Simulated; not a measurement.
## Run report: Sr8Ti8PO19 (charge −1), single-point calculation (part 1 of 2)

System: Sr8Ti8PO19 (defect cell, 36 atoms in the cell, total charge −1).
Method: DFT PBE, scalar-relativistic, plane waves, PAW, spin-polarised.

The structure derives from a Materials Project entry. Figures and captions count atoms from 1; the log counts them from 0 in places.

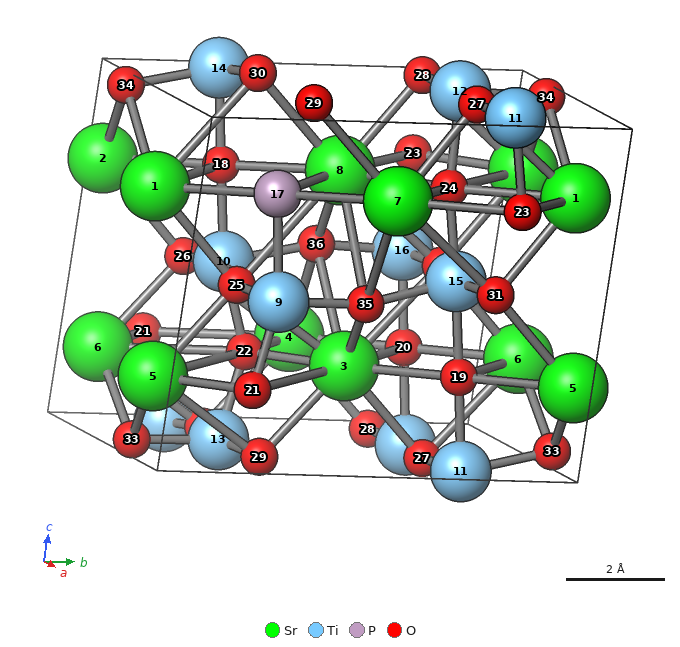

Figure 1. The structure (ball-and-stick view of the cell of the calculation, seen slightly off an axis; atoms are numbered from 1 in the order of the input). An atom can appear more than once, as a periodic image.

**The input**
```yaml
crystal:
  lattice:
    - [0.0, 0.0, -7.880074]
    - [7.81546, 0.0, -3.940037]
    - [0.0, -7.950674, -3.940037]
  atoms:
    - { symbol: Sr, position: [0.6184529896, -0.0021166385, 0.7413535247], spin: 0.2 }
    - { symbol: Sr, position: [0.1416095299, -0.0021884947, 0.7414411635], spin: 0.2 }
    - { symbol: Sr, position: [0.6185967041, 0.5116084773, 0.2503713991] }
    - { symbol: Sr, position: [0.1186827757, 0.5111428481, 0.2503711319] }
    - { symbol: Sr, position: [0.8816772545, -0.0119825279, 0.2481080056] }
    - { symbol: Sr, position: [0.3813958027, -0.0117085214, 0.2479140648] }
    - { symbol: Sr, position: [0.881898737, 0.5049643684, 0.759821788], spin: 0.2 }
    - { symbol: Sr, position: [0.3525368672, 0.5050226374, 0.7599399964], spin: 0.2 }
    - { symbol: Ti, position: [0.8864286015, 0.2574890728, 0.4674166093], spin: 0.2 }
    - { symbol: Ti, position: [0.3724378923, 0.2569405565, 0.4966774089] }
    - { symbol: Ti, position: [0.8703744555, 0.755698688, 0.0024153473], spin: 0.07 }
    - { symbol: Ti, position: [0.374604348, 0.7544215282, -0.0047426903], spin: 0.11 }
    - { symbol: Ti, position: [0.6129450221, 0.2419331951, 0.0325914581], spin: 0.2 }
    - { symbol: Ti, position: [0.1264503173, 0.2439778605, 0.0028964033] }
    - { symbol: Ti, position: [0.629039183, 0.7420464203, 0.4992202455] }
    - { symbol: Ti, position: [0.1246916229, 0.7459796706, 0.504141098], spin: -0.07 }
    - { symbol: P, position: [0.7473775924, 0.2544220662, 0.7501211356], spin: 0.2 }
    - { symbol: O, position: [0.2498369107, 0.2495355791, 0.7499845421] }
    - { symbol: O, position: [0.7498159796, 0.7505251262, 0.2492048509] }
    - { symbol: O, position: [0.2498327103, 0.7492767591, 0.2501370786] }
    - { symbol: O, position: [0.0364321883, 0.1858858732, 0.2405749327] }
    - { symbol: O, position: [0.4626327005, 0.3146251385, 0.2592099553] }
    - { symbol: O, position: [-0.0154594621, 0.7749036153, 0.7553759129] }
    - { symbol: O, position: [0.515431911, 0.7245157613, 0.7439118964] }
    - { symbol: O, position: [0.6461049846, 0.2195073854, 0.4745788348], spin: 0.2 }
    - { symbol: O, position: [0.159081393, 0.2193623695, 0.4749066626], spin: 0.2 }
    - { symbol: O, position: [0.6356039391, 0.7255791987, 0.0001901673] }
    - { symbol: O, position: [0.1381670599, 0.7254086831, 0.000342759] }
    - { symbol: O, position: [0.8544569021, 0.2775562063, 0.0250366493], spin: 0.2 }
    - { symbol: O, position: [0.3424737504, 0.2773703945, 0.0247842085], spin: 0.2 }
    - { symbol: O, position: [0.862521603, 0.7756674887, 0.5001161745] }
    - { symbol: O, position: [0.3606833292, 0.7758975623, 0.5000482097] }
    - { symbol: O, position: [0.7254653799, 0.0053545408, 0.043525973], spin: 0.2 }
    - { symbol: O, position: [0.270444052, -0.0107323334, -0.0304555084] }
    - { symbol: O, position: [0.7764367663, 0.4950221784, 0.4509571231], spin: 0.2 }
    - { symbol: O, position: [0.2292371184, 0.5099357557, 0.5310438951] }
magnetization:
  spin_polarized: true
total_charge: -1
basis:
  ecutwfc: 420
  fft_grid_basis: typed
kpoints:
  mp_grid: { grid: [2, 2, 2] }
hamiltonian:
  xc: pbe
  pseudopotentials: { kind: paw }
scf:
  occupations: { method: gaussian, width: 0.05 }
output:
  forces: true
  stress: false
  eigenvalues: true
  bader: true
  write_density: true
  volumetric_format: npy
  populations: true
```

Run on 4 threads of Intel Xeon (Sapphire Rapids), 32 GiB of memory available, shared host.

Command:
```bash
dft run input.yaml --threads 4 --pin off --max-ram 10240MiB --backend cpu --events-out ev --progress --plain --runs-dir out
```

**The program's output**
```
Engine: dft, x86_64-unknown-linux-gnu
Pseudopotentials: kind: paw
Pseudopotential: Sr, paw, valence charge 10, recommended cutoff 420 eV (normal), Sr.paw
Pseudopotential: Ti, paw, valence charge 12, recommended cutoff 420 eV (normal), Ti.paw
Pseudopotential: P, paw, valence charge 5, recommended cutoff 420 eV (normal), P.paw
Pseudopotential: O, paw, valence charge 6, recommended cutoff 420 eV (normal), O.paw
Functional definition: PBE
  parameter kappa = 0.804
  parameter beta = 0.06672455060314922
  exchange = pbe_x(kappa = kappa, mu = beta*pi^2/3)
  correlation = pbe_c(beta = beta)
Crystal: 36 atoms, lattice volume = 489.653 Å³
Basis set: ecut = 420 eV, 9581 PW (Γ), exchange–correlation on 108×120×120 points (8 copies of the dense FFT grid, shifted against one another)
Bands: 186, of which v1, the nominal top of the filled ones, is band 148 counted from 1 (147 counted from 0)
Symmetry: 1 space group operations
Space group: P1 (ITA 1), of the structure as read, at distance tolerance 7.9e-5 Å
Magnetic group: BNS 1.1 (UNI 1), of the structure as read, at distance tolerance 7.9e-5 Å
k-points: 8
Non-local potential: Sr, projectors of the file, l = 0: 3, l = 1: 2, l = 2: 2
Non-local potential: Ti, projectors of the file, l = 0: 3, l = 1: 2, l = 2: 3, l = 3: 1
Non-local potential: P, projectors of the file, l = 0: 2, l = 1: 2, l = 2: 2
Non-local potential: O, projectors of the file, l = 0: 2, l = 1: 2, l = 2: 1
PAW form: soft (Blöchl's): semilocal exchange-correlation on the pseudo side does not see the compensation charge
PAW one-centre angular grid: Sr, 110 points (default); XC on 64 Gauss nodes
PAW one-centre angular grid: Ti, 590 points (default); XC on 64 Gauss nodes
PAW one-centre angular grid: P, 110 points (default); XC on 64 Gauss nodes
PAW one-centre angular grid: O, 110 points (default); XC on 64 Gauss nodes
Initial density: superposition of atomic densities (chi_scale 0.1, normalization cell, long waves kept (reshape's long-wave potential 0.22 eV rms))
Starting moments: Σ|m| = 2.85 μB on 16 of 36 sites
Initial wavefunctions: pseudopotential atomic-orbital guess
Functional: x = pbe(κ = 0.804, μ = 0.2195149727645171), c = pbe(β = 0.06672455060314922)
SCF iter   1: F=—  HF=-59922.762048 eV  |F-HF|=—  |Δ(HF+E_count)|=         —  Δρ=3.91e-2 (↑3.91e-2 ↓3.53e-2)  dr2=3.96e1  dr2_m=2.51e-1  M=0.221 μB ∫|m|=0.400 μB  β_m=0.30  ethr=3.10e-3  ⟨swp⟩=9.2  Hψ=15523  notcnv=0  defer=54
Mixer restart at iter 1: flushing history
preconditioner: auto → Kerker (q_TF=auto, 2.509 Å⁻¹)  [metal: Δε(μ)=0.009 eV  Ē_g=12.268 eV  σ=0.050 eV  W_gap=0.10  n_scr=146 (ndim 8)  ℏωp=24.7 eV  f_vac=0.000  D(μ)=16.17/eV (n_scr^D=118)]
spin=Collinear: Kerker preconditioning applied to the charge; magnetization (m = ρ↑ − ρ↓) channel mixes plain (no charge-response kernel on spin).
SCF iter   2: F=—  HF=-59920.636150 eV  |F-HF|=—  |Δ(HF+E_count)|=    2.13e0  Δρ=2.19e-2 (↑2.19e-2 ↓2.16e-2)  dr2=2.09e1  dr2_m=1.33e-1  M=0.227 μB ∫|m|=0.349 μB  β_m=0.51  ethr=3.10e-3  ⟨swp⟩=2.4  Hψ=4523  notcnv=0  defer=519
SCF iter   3: F=—  HF=-59926.473492 eV  |F-HF|=—  |Δ(HF+E_count)|=    5.84e0  Δρ=1.15e-2 (↑1.06e-2 ↓1.15e-2)  dr2=6.83e0  dr2_m=1.45e-2  M=0.212 μB ∫|m|=0.266 μB  β_m=0.59  ethr=3.10e-3  ⟨swp⟩=3.1  Hψ=4188  notcnv=0  defer=519
SCF iter   4: F=—  HF=-59927.337361 eV  |F-HF|=—  |Δ(HF+E_count)|=   8.64e-1  Δρ=9.10e-3 (↑9.10e-3 ↓8.80e-3)  dr2=3.70e0  dr2_m=4.84e-4  M=0.151 μB ∫|m|=0.186 μB  β_m=0.57  ethr=2.31e-3  ⟨swp⟩=3.1  Hψ=5443  notcnv=0  defer=466
SCF iter   5: F=—  HF=-59926.858073 eV  |F-HF|=—  |Δ(HF+E_count)|=   4.79e-1  Δρ=6.59e-3 (↑6.59e-3 ↓6.00e-3)  dr2=1.52e0  dr2_m=1.06e-2  M=0.418 μB ∫|m|=0.455 μB  β_m=0.55  ethr=1.25e-3  ⟨swp⟩=3.0  Hψ=3952  notcnv=0  defer=466
SCF iter   6: F=—  HF=-59926.860212 eV  |F-HF|=—  |Δ(HF+E_count)|=   2.14e-3  Δρ=3.31e-3 (↑3.31e-3 ↓2.80e-3)  dr2=2.83e-1  dr2_m=8.57e-3  M=0.538 μB ∫|m|=0.597 μB  β_m=0.65  ethr=5.13e-4  ⟨swp⟩=2.9  Hψ=4915  notcnv=0  defer=468
SCF iter   7: F=—  HF=-59927.014773 eV  |F-HF|=—  |Δ(HF+E_count)|=   1.55e-1  Δρ=1.62e-3 (↑1.62e-3 ↓1.49e-3)  dr2=8.45e-2  dr2_m=3.75e-3  M=0.737 μB ∫|m|=0.855 μB  β_m=0.73  ethr=9.57e-5  ⟨swp⟩=2.0  Hψ=4964  notcnv=0  defer=468
SCF iter   8: F=—  HF=-59927.015578 eV  |F-HF|=—  |Δ(HF+E_count)|=   8.06e-4  Δρ=1.10e-3 (↑1.07e-3 ↓1.10e-3)  dr2=3.45e-2  dr2_m=1.02e-3  M=0.844 μB ∫|m|=1.012 μB  β_m=0.72  ethr=2.85e-5  ⟨swp⟩=2.1  Hψ=4215  notcnv=0  defer=466
SCF iter   9: F=—  HF=-59927.014908 eV  |F-HF|=—  |Δ(HF+E_count)|=   6.71e-4  Δρ=1.01e-3 (↑1.01e-3 ↓7.92e-4)  dr2=2.63e-2  dr2_m=6.66e-4  M=0.895 μB ∫|m|=1.099 μB  β_m=0.62  ethr=1.17e-5  ⟨swp⟩=2.4  Hψ=5759  notcnv=0  defer=454
SCF iter  10: F=—  HF=-59927.013416 eV  |F-HF|=—  |Δ(HF+E_count)|=   1.49e-3  Δρ=4.17e-4 (↑4.17e-4 ↓3.11e-4)  dr2=3.74e-3  dr2_m=1.85e-4  M=0.917 μB ∫|m|=1.133 μB  β_m=0.63  ethr=8.89e-6  ⟨swp⟩=2.0  Hψ=4997  notcnv=0  defer=454
SCF iter  11: F=—  HF=-59927.013812 eV  |F-HF|=—  |Δ(HF+E_count)|=   3.96e-4  Δρ=2.47e-4 (↑2.47e-4 ↓1.70e-4)  dr2=9.27e-4  dr2_m=1.09e-4  M=0.950 μB ∫|m|=1.181 μB  β_m=0.81  ethr=1.26e-6  ⟨swp⟩=2.0  Hψ=3914  notcnv=0  defer=454
SCF iter  12: F=—  HF=-59927.014280 eV  |F-HF|=—  |Δ(HF+E_count)|=   4.68e-4  Δρ=1.34e-4 (↑1.34e-4 ↓1.26e-4)  dr2=2.95e-4  dr2_m=4.15e-5  M=0.988 μB ∫|m|=1.228 μB  β_m=0.90  ethr=3.13e-7  ⟨swp⟩=2.7  Hψ=5241  notcnv=0  defer=454
SCF iter  13: F=—  HF=-59927.014503 eV  |F-HF|=—  |Δ(HF+E_count)|=   2.24e-4  Δρ=1.12e-4 (↑1.12e-4 ↓1.05e-4)  dr2=1.41e-4  dr2_m=2.31e-5  M=1.015 μB ∫|m|=1.259 μB  β_m=0.90  ethr=9.95e-8  ⟨swp⟩=2.9  Hψ=5131  notcnv=0  defer=454
SCF iter  14: F=—  HF=-59927.014620 eV  |F-HF|=—  |Δ(HF+E_count)|=   1.16e-4  Δρ=1.17e-4 (↑1.17e-4 ↓1.00e-4)  dr2=1.84e-4  dr2_m=2.33e-5  M=1.031 μB ∫|m|=1.275 μB  β_m=0.92  ethr=4.76e-8  ⟨swp⟩=2.7  Hψ=5070  notcnv=0  defer=454
SCF iter  15: F=—  HF=-59927.014682 eV  |F-HF|=—  |Δ(HF+E_count)|=   6.21e-5  Δρ=9.33e-5 (↑9.33e-5 ↓8.79e-5)  dr2=1.68e-4  dr2_m=1.76e-5  M=1.045 μB ∫|m|=1.288 μB  β_m=0.89  ethr=4.76e-8  ⟨swp⟩=2.0  Hψ=5314  notcnv=0  defer=454
SCF iter  16: F=—  HF=-59927.014767 eV  |F-HF|=—  |Δ(HF+E_count)|=   8.53e-5  Δρ=6.84e-5 (↑6.84e-5 ↓6.45e-5)  dr2=4.84e-5  dr2_m=1.37e-5  M=1.061 μB ∫|m|=1.304 μB  β_m=0.95  ethr=4.76e-8  ⟨swp⟩=2.8  Hψ=5337  notcnv=0  defer=454
SCF iter  17: F=—  HF=-59927.014377 eV  |F-HF|=—  |Δ(HF+E_count)|=   3.90e-4  Δρ=6.34e-5 (↑6.34e-5 ↓5.29e-5)  dr2=4.09e-5  dr2_m=9.80e-6  M=1.080 μB ∫|m|=1.322 μB  β_m=0.97  ethr=1.64e-8  ⟨swp⟩=3.0  Hψ=5397  notcnv=0  defer=454
SCF iter  18: F=—  HF=-59927.014421 eV  |F-HF|=—  |Δ(HF+E_count)|=   4.38e-5  Δρ=6.30e-5 (↑5.33e-5 ↓6.30e-5)  dr2=7.42e-5  dr2_m=6.19e-6  M=1.090 μB ∫|m|=1.332 μB  β_m=0.29  ethr=1.38e-8  ⟨swp⟩=2.9  Hψ=5337  notcnv=0  defer=454
SCF iter  19: F=—  HF=-59927.014459 eV  |F-HF|=—  |Δ(HF+E_count)|=   3.78e-5  Δρ=3.73e-5 (↑3.37e-5 ↓3.73e-5)  dr2=1.07e-5  dr2_m=4.77e-6  M=1.103 μB ∫|m|=1.346 μB  β_m=0.71  ethr=1.38e-8  ⟨swp⟩=3.0  Hψ=5319  notcnv=0  defer=454
SCF iter  20: F=—  HF=-59927.014509 eV  |F-HF|=—  |Δ(HF+E_count)|=   5.03e-5  Δρ=2.75e-5 (↑2.67e-5 ↓2.75e-5)  dr2=1.05e-5  dr2_m=2.55e-6  M=1.122 μB ∫|m|=1.367 μB  β_m=0.85  ethr=3.62e-9  ⟨swp⟩=4.0  Hψ=5864  notcnv=0  defer=454
SCF iter  21: F=—  HF=-59927.014526 eV  |F-HF|=—  |Δ(HF+E_count)|=   1.68e-5  Δρ=2.82e-5 (↑1.92e-5 ↓2.82e-5)  dr2=8.62e-6  dr2_m=1.85e-6  M=1.129 μB ∫|m|=1.374 μB  β_m=0.93  ethr=3.56e-9  ⟨swp⟩=3.0  Hψ=5216  notcnv=0  defer=454
SCF iter  22: F=—  HF=-59927.014547 eV  |F-HF|=—  |Δ(HF+E_count)|=   2.06e-5  Δρ=2.85e-5 (↑2.85e-5 ↓2.65e-5)  dr2=1.70e-5  dr2_m=1.61e-6  M=1.138 μB ∫|m|=1.385 μB  β_m=0.93  ethr=2.91e-9  ⟨swp⟩=3.8  Hψ=5531  notcnv=0  defer=454
SCF iter  23: F=—  HF=-59927.014559 eV  |F-HF|=—  |Δ(HF+E_count)|=   1.25e-5  Δρ=2.39e-5 (↑2.39e-5 ↓1.94e-5)  dr2=4.06e-6  dr2_m=1.54e-6  M=1.143 μB ∫|m|=1.391 μB  β_m=0.96  ethr=2.91e-9  ⟨swp⟩=3.1  Hψ=5426  notcnv=0  defer=454
SCF iter  24: F=—  HF=-59927.014575 eV  |F-HF|=—  |Δ(HF+E_count)|=   1.60e-5  Δρ=2.09e-5 (↑2.09e-5 ↓1.68e-5)  dr2=4.03e-6  dr2_m=1.13e-6  M=1.142 μB ∫|m|=1.390 μB  β_m=0.98  ethr=1.37e-9  ⟨swp⟩=3.8  Hψ=5492  notcnv=0  defer=454
SCF iter  25: F=—  HF=-59927.014584 eV  |F-HF|=—  |Δ(HF+E_count)|=   9.14e-6  Δρ=2.35e-5 (↑2.35e-5 ↓1.55e-5)  dr2=7.68e-6  dr2_m=8.88e-7  M=1.143 μB ∫|m|=1.391 μB  β_m=0.99  ethr=1.36e-9  ⟨swp⟩=3.2  Hψ=5414  notcnv=0  defer=454
SCF iter  26: F=—  HF=-59927.014596 eV  |F-HF|=—  |Δ(HF+E_count)|=   1.17e-5  Δρ=1.75e-5 (↑1.75e-5 ↓1.69e-5)  dr2=6.93e-6  dr2_m=4.08e-7  M=1.139 μB ∫|m|=1.388 μB  β_m=0.94  ethr=1.36e-9  ⟨swp⟩=3.9  Hψ=5499  notcnv=0  defer=454
SCF iter  27: F=—  HF=-59927.014604 eV  |F-HF|=—  |Δ(HF+E_count)|=   8.22e-6  Δρ=1.40e-5 (↑1.40e-5 ↓1.10e-5)  dr2=3.60e-6  dr2_m=2.60e-7  M=1.138 μB ∫|m|=1.388 μB  β_m=0.90  ethr=1.36e-9  ⟨swp⟩=3.8  Hψ=5495  notcnv=0  defer=454
SCF iter  28: F=—  HF=-59927.014607 eV  |F-HF|=—  |Δ(HF+E_count)|=   2.89e-6  Δρ=1.36e-5 (↑1.36e-5 ↓9.49e-6)  dr2=3.50e-6  dr2_m=2.23e-7  M=1.139 μB ∫|m|=1.390 μB  β_m=0.86  ethr=1.21e-9  ⟨swp⟩=3.0  Hψ=5135  notcnv=0  defer=454
SCF iter  29: F=—  HF=-59927.014612 eV  |F-HF|=—  |Δ(HF+E_count)|=   5.27e-6  Δρ=1.21e-5 (↑1.21e-5 ↓7.03e-6)  dr2=2.80e-6  dr2_m=1.62e-7  M=1.141 μB ∫|m|=1.394 μB  β_m=0.84  ethr=1.18e-9  ⟨swp⟩=3.9  Hψ=5530  notcnv=0  defer=454
SCF iter  30: F=—  HF=-59927.014614 eV  |F-HF|=—  |Δ(HF+E_count)|=   1.78e-6  Δρ=9.91e-6 (↑9.91e-6 ↓9.23e-6)  dr2=1.77e-6  dr2_m=4.46e-8  M=1.141 μB ∫|m|=1.395 μB  β_m=0.67  ethr=9.45e-10  ⟨swp⟩=3.6  Hψ=5465  notcnv=0  defer=454
SCF iter  31: F=—  HF=-59927.014615 eV  |F-HF|=—  |Δ(HF+E_count)|=   6.49e-7  Δρ=6.14e-6 (↑5.68e-6 ↓6.14e-6)  dr2=9.68e-7  dr2_m=6.55e-8  M=1.143 μB ∫|m|=1.399 μB  β_m=0.68  ethr=5.99e-10  ⟨swp⟩=4.0  Hψ=6220  notcnv=0  defer=454
SCF iter  32: F=—  HF=-59927.014615 eV  |F-HF|=—  |Δ(HF+E_count)|=   6.78e-8  Δρ=2.70e-6 (↑2.54e-6 ↓2.70e-6)  dr2=1.49e-7  dr2_m=1.15e-8  M=1.145 μB ∫|m|=1.401 μB  β_m=0.71  ethr=3.27e-10  ⟨swp⟩=3.0  Hψ=5084  notcnv=0  defer=454
SCF iter  33: F=—  HF=-59927.014615 eV  |F-HF|=—  |Δ(HF+E_count)|=   1.75e-7  Δρ=1.32e-6 (↑1.32e-6 ↓9.00e-7)  dr2=3.98e-8  dr2_m=1.73e-9  M=1.145 μB ∫|m|=1.401 μB  β_m=0.86  ethr=5.02e-11  ⟨swp⟩=4.0  Hψ=5503  notcnv=0  defer=454
SCF iter  34: F=—  HF=-59927.014615 eV  |F-HF|=—  |Δ(HF+E_count)|=   6.64e-9  Δρ=8.01e-7 (↑8.01e-7 ↓7.87e-7)  dr2=1.63e-8  dr2_m=5.98e-10  M=1.145 μB ∫|m|=1.401 μB  β_m=0.84  ethr=1.34e-11  ⟨swp⟩=2.1  Hψ=5032  notcnv=0  defer=454
SCF iter  35: F=—  HF=-59927.014615 eV  |F-HF|=—  |Δ(HF+E_count)|=   9.44e-9  Δρ=5.56e-7 (↑5.56e-7 ↓4.35e-7)  dr2=7.18e-9  dr2_m=4.80e-10  M=1.145 μB ∫|m|=1.401 μB  β_m=0.92  ethr=5.52e-12  ⟨swp⟩=14.6  Hψ=17301  notcnv=0
SCF iter  36: F=—  HF=-59927.014615 eV  |F-HF|=—  |Δ(HF+E_count)|=   9.42e-9  Δρ=8.00e-7 (↑8.00e-7 ↓5.07e-7)  dr2=1.34e-8  dr2_m=4.96e-10  M=1.145 μB ∫|m|=1.401 μB  β_m=0.87  ethr=2.43e-12  ⟨swp⟩=4.2  Hψ=7632  notcnv=0
SCF iter  37: F=-59927.014615 eV  HF=-59927.014615 eV  |F-HF|=4.90e-9  |Δ(HF+E_count)|=   3.56e-9  Δρ=5.34e-7 (↑5.34e-7 ↓2.70e-7)  dr2=5.65e-9  dr2_m=2.15e-10  M=1.145 μB ∫|m|=1.401 μB  ethr=2.43e-12  ⟨swp⟩=4.0  Hψ=6468  notcnv=0
SCF 1 converged in 37 iterations: F = -59927.014615 eV  dr2 = 5.65e-9
  greatest PAW one-centre occupation: 0.999 electrons in one spin orbital (limit 2), on the Ti atom at site 15 (counted from 0), in its partial waves of l = 0
```

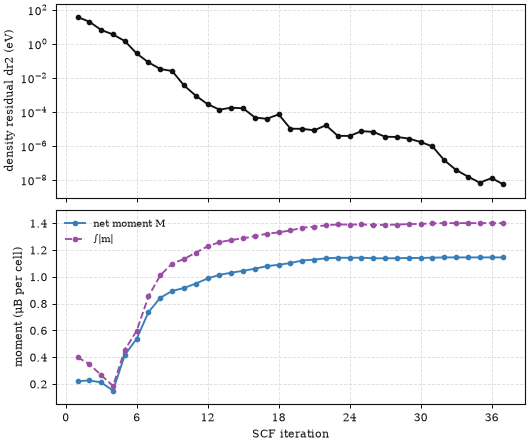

Figure 2. Convergence of the self-consistent field: density residual dr2 and magnetic moment against the SCF iteration. The residual falls almost steadily, with no more than small rises. The net moment goes from 0.2 to 1.1 μB per cell.

```
SCF converged after 37 iterations
Magnetization: 1.1450 μB (148.5725 up, 147.4275 down)
Absolute magnetization: 1.4063 μB (∫|ρ↑−ρ↓|, with the PAW one-centre terms)
Spin contamination: 0.0445 ħ² per cell (⟨S²⟩ above its minimum at these occupations)
Per-site moments (μB) at R_I (Å): [(0.0012838665997548515, 1.068078301518723), (0.0012737113918523833, 1.0678332727403257), (0.00424711518524983, 1.031839612170607), (0.004172423042136618, 1.0311063067394475), (0.002052588729567765, 1.0331960694021078), (0.002058589125682403, 1.032414408275559), (0.0029061119255257358, 1.062991196237829), (0.0028647001068975385, 1.0626165400095886), (0.01982366774898021, 0.767679897342036), (0.016889691344325657, 0.8007068238747647), (0.15268608842942608, 0.8095561808496794), (0.15448636606111626, 0.7617981719359628), (0.0566003115660351, 0.7635437897057498), (0.04318464921931874, 0.8016857026656788), (0.08980866884133772, 0.8044913632958414), (0.08650820750696725, 0.766074579257692), (0.005548106579782977, 0.9272288342367802), (-0.0002222531392279998, 0.8296571840925053), (-0.0077253831702267205, 0.8095561808496794), (-0.006340700089810267, 0.8331131479016467), (0.0010433539038564382, 0.7789563291016265), (0.0009063238617423121, 0.7793043893012698), (-0.007522660847397105, 0.8125662788884673), (-0.006526920964290442, 0.8044913632958414), (-0.00043784442193396027, 0.8052089579019727), (-0.0004586781232697555, 0.8023979464220706), (-0.007769223295431626, 0.8150111686654543), (-0.007704964064510427, 0.813005542990956), (-0.0008667036534649187, 0.8041997270985441), (-0.0009336848080523778, 0.8025355152587891), (-0.005929996405698365, 0.8162210132937336), (-0.005902864763660997, 0.8149101400788067), (-0.0016458658117466272, 0.7635437897057498), (0.002389697739636012, 0.7617981719359628), (0.0025668265594350538, 0.767679897342036), (0.0023228009230712244, 0.766074579257692)]
Free energy (F): -59927.014615 eV
Harris-Foulkes:  -59927.014615 eV  (|F-HF|=4.90e-9)
Internal energy: -59926.997260 eV  (E = F + TS)
E sigma→0 (E₀):  -59927.005938 eV
Entropy (-TS):   -0.017355 eV (-0.482 meV/atom)
Fermi energy:    11.994399 eV
--- Per-component energies (eV) ---
  E_band       = -1834.434938
  E_kinetic    = 7599.363364
  E_local      = -19179.533222  (includes V_loc(G=0)·N_el)
  E_nonlocal   = 2607.833520
  E_hartree    = 6836.353145
  E_xc         = -3668.014468
  E_vxc        = -4172.724097  (∫ρ·V_xc dr)
  E_paw        = -33501.640353  (= ΣΔE_a)
  E_vpaw       = -2362.127638  (= ΣTr[D̂ρ^β])
  E_aug_tail   = 0.047774  (compensation charges beyond the density's cutoff)
  E_ewald      = -20621.407020
  E_smearing   = -0.017355  (= −TS)
  E_closure    = 0.000000  (closes the sum)
  E_deformation_potential = -19.534748  (in the stress; not in F)
  Σ components = -59927.014615   (vs F -59927.014615, Δ=0.00e0)
```

The run behind this (36 atoms in its input) took 3.8 min of wall time on 4 threads of Intel Xeon Platinum 8488C (Sapphire Rapids). The machine was shared, so the time is rough. The program was a development build.
